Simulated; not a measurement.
# A point defect in LuF3: what the electrons do

Supercell: a = 7.63 Å, b = 7.83 Å, c = 7.83 Å, α = 115.04°, β = 90.00°, γ = 90.00°.

Level of theory: DFT PBE, scalar-relativistic, plane waves, PAW.

Core electrons are frozen (PAW), so the maps are meaningful between the atoms, not at the nuclei.

### 1. The defect

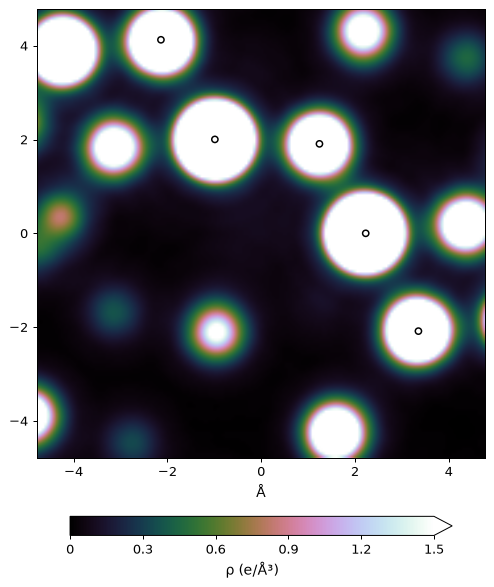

A point defect in LuF3, in a 32-site supercell (relaxed): valence pseudo-density, on a plane through the defect site (centre) and two of its neighbours; periodic copies of the defect may show near the edges. Circles mark nuclei.

Host space group P-3m1; k mesh 2×2×2, Gaussian smearing of 0.05 eV; spin-polarised. The whole host distorts in the relaxation (its database cell isn't a minimum at this level), so more than the defect changes. The host cell comes from a database of computed structures, not from a measurement. Periodic copies of the defect are only 7.6 Å apart, so its states may overlap. The defect started at one place with small seeded moments; other sites and spin states weren't tried.

Question: Which defect is it: interstitial Li, interstitial H or a fluorine vacancy?

Answer: A fluorine vacancy: the site holds no atom, and the density that its bonds or shells gave is missing. Counted by group (filled d shells left out), the cell holds 7 valence electrons fewer than the perfect one.

### 2. Spin

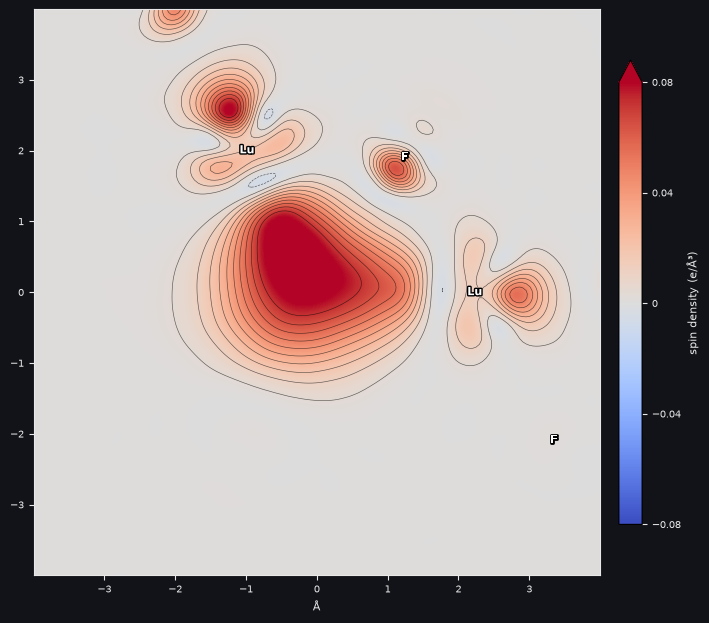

A fluorine vacancy in LuF3 (32-site supercell, relaxed). Spin density (up less down): a map on a plane through the defect site (centre) and two of its neighbours; periodic copies of the defect may show near the edges.

Question: How large is the moment, and where does it sit?

Answer: The supercell carries 1.0 μB. The unpaired spin has much of its density in the empty site itself. Atomic cells share that density out among the neighbours: about 85 % lies on the nine atoms within 2.6 Å of the site, out of 31. The largest shares are on two Lu atoms 2.2 Å from the site (40 % together), one Lu atom 2.2 Å from the site (10 %), one F atom 2.6 Å from the site (10 %) and two F atoms 2.3 Å from the site (15 % together).

### 3. States near the Fermi level

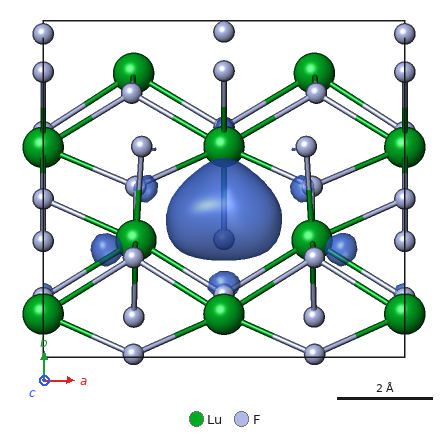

*A fluorine vacancy in LuF3 (32-site supercell, relaxed). Density of the Kohn–Sham states between −0.72 and −0.40 eV from the Fermi level (set midway between the highest filled and lowest empty level), scaled to one electron: blue surface at 0.04 1/Å³, in the supercell (defect at the centre) seen along the c axis.*

Question: Is this a localised defect state, and where does it sit?

Answer: The state has much of its density in the empty site itself. Atomic cells share that density out among the neighbours: about 85 % lies on the nine atoms within 2.6 Å of the site, out of 31. The largest shares are on two Lu atoms 2.2 Å from the site (40 % together), one Lu atom 2.2 Å from the site (10 %), one F atom 2.6 Å from the site (10 %) and two F atoms 2.3 Å from the site (15 % together).
Projected on a minimal set of atomic orbitals, a measure other than the cells, its character is Lu 5d (60 %), Lu 6s (25 %) and F 2p (10 %).
The window holds 1 spin-orbital, filled, all of one spin.
The perfect supercell's gap on this k mesh is 6.8 eV (semilocal functionals narrow gaps, and a coarse mesh can miss the band edges).

### 4. Changing the charge

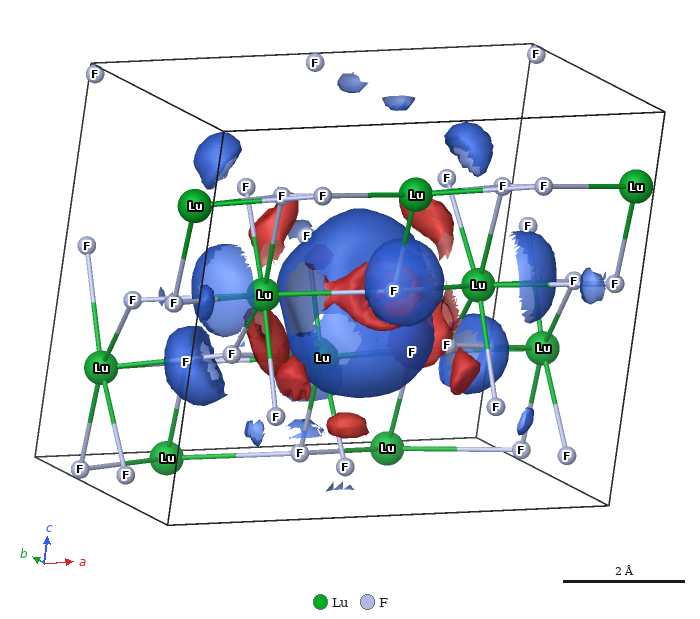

A fluorine vacancy in LuF3 (32-site supercell, charge +1 at the neutral defect's positions). Change of density from the neutral defect, for each electron removed, positive where density is lost: blue surfaces at +0.01 and red ones at −0.01 1/Å³, in the supercell (defect at the centre) seen slightly off an axis (the regions close to the nuclei are left out). Cores are masked to 1.0 Å (Lu) and 0.6 Å (F).

Host space group P-3m1; k mesh 2×2×2, Gaussian smearing of 0.05 eV; spin-polarised; the charge is compensated by a uniform background, with no correction for the cell's size. The whole host distorts in the relaxation (its database cell isn't a minimum at this level), so more than the defect changes. The host cell comes from a database of computed structures, not from a measurement. Periodic copies of the defect are only 7.6 Å apart, so its states may overlap. The defect started at one place with small seeded moments; other sites and spin states weren't tried.

Question: Does the defect hold the charge?

Answer: The map is the change of the whole density, so it holds the host's screening as well as the carrier: about 60 % of it stands above the even share that like atoms far from the site hold, and about 65 % lies on the nine atoms within 2.6 Å of the site, out of 31. The largest shares are on two Lu atoms 2.2 Å from the site (25 % together), one F atom 2.6 Å from the site (10 %), two F atoms 2.3 Å from the site (15 % together) and one Lu atom 2.2 Å from the site (under 10 %).
Shares are sums over atomic cells sized by the Bader volumes.
The moment goes from 1.0 to 0.0 μB.
The moment changes by about one μB, so the electron removed is of one spin; this alone doesn't say whether it belongs to the defect or to a host band.

Run times: 120 s (neutral defect), 17 s (perfect supercell), 120 s (state densities) and 120 s (charged defect), on 4 threads of Arm Neoverse V2, on a shared host.
